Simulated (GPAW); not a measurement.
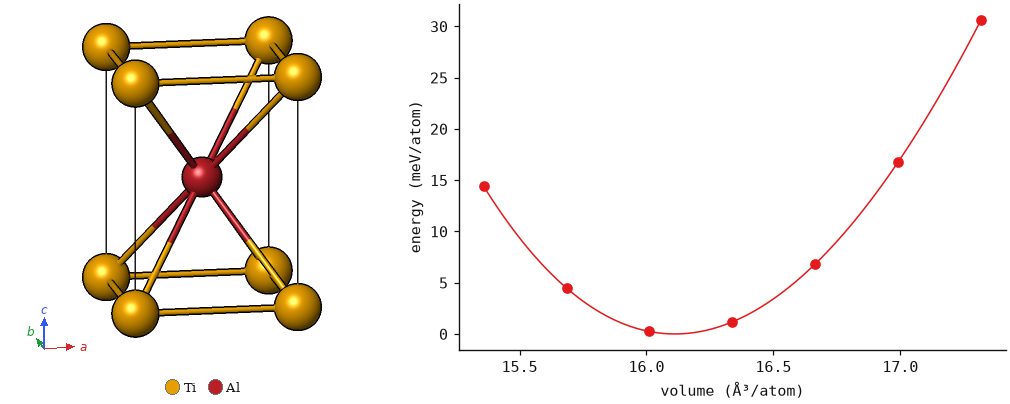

The figure shows the energy against volume for TiAl, space group P4/mmm (No. 123). The conventional cell is drawn beside the plot.

The given structure:
```
CELL_PARAMETERS angstrom
2.83730 0.00000 0.00000
0.00000 2.83730 0.00000
0.00000 0.00000 4.05910
ATOMIC_POSITIONS crystal
Ti 0.00000 0.00000 0.00000
Al 0.50000 0.50000 0.50000
```

Method: PAW DFT in plane waves, on a grid or in atomic orbitals, no spin polarisation; energies at scaled volumes of the given cell, shape and fractions fixed, counted from the fit's minimum, third-order Birch-Murnaghan fit (GPAW 26.7.0). Level: r2SCAN.

| setting | value |
| --- | --- |
| k mesh | 9×9×7 |
| occupations | Fermi–Dirac |
| smearing width | 0.05 eV |
| potentials | GPAW PAW data sets (gpaw data 1.2.1) |
| wave cutoff | 600 eV |
| program settings | basis pw |

This calculation gives: equilibrium volume 16.11 Å³/atom and bulk modulus 122 GPa.

Now the level changes from r2SCAN to LDA. What happens?

The equilibrium volume falls from 16.11 to 15.37 Å³/atom (−4.6 %) and the bulk modulus rises from 122 to 128 GPa (+4.9 %).

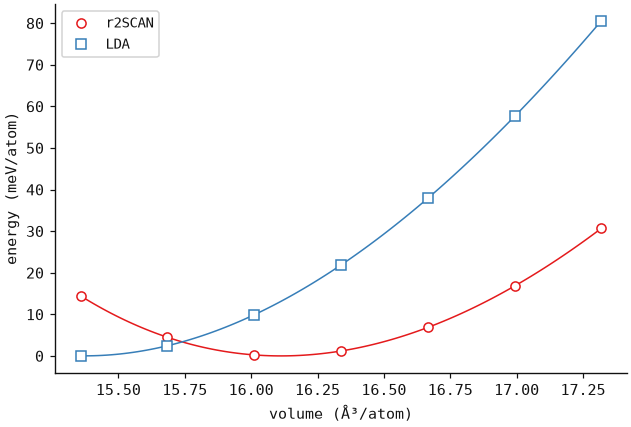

The two results together.

For both, limits of the calculation: the fit and the printed pressures don't fully agree, or the minimum lies near the end of the range; shape and atomic fractions are frozen while scaling, which makes layered, chain and framework solids too stiff.

V0 and the bulk modulus come from third-order Birch–Murnaghan fits.

Wall-clock times with 2 atoms in the input: LDA equation of state, 4 min on one thread of AMD EPYC 7571; r2SCAN equation of state, 8.5 min on one thread of Arm Neoverse V1. The times give a sense of scale, and aren't a controlled comparison. The hosts were shared, so the times are rough.
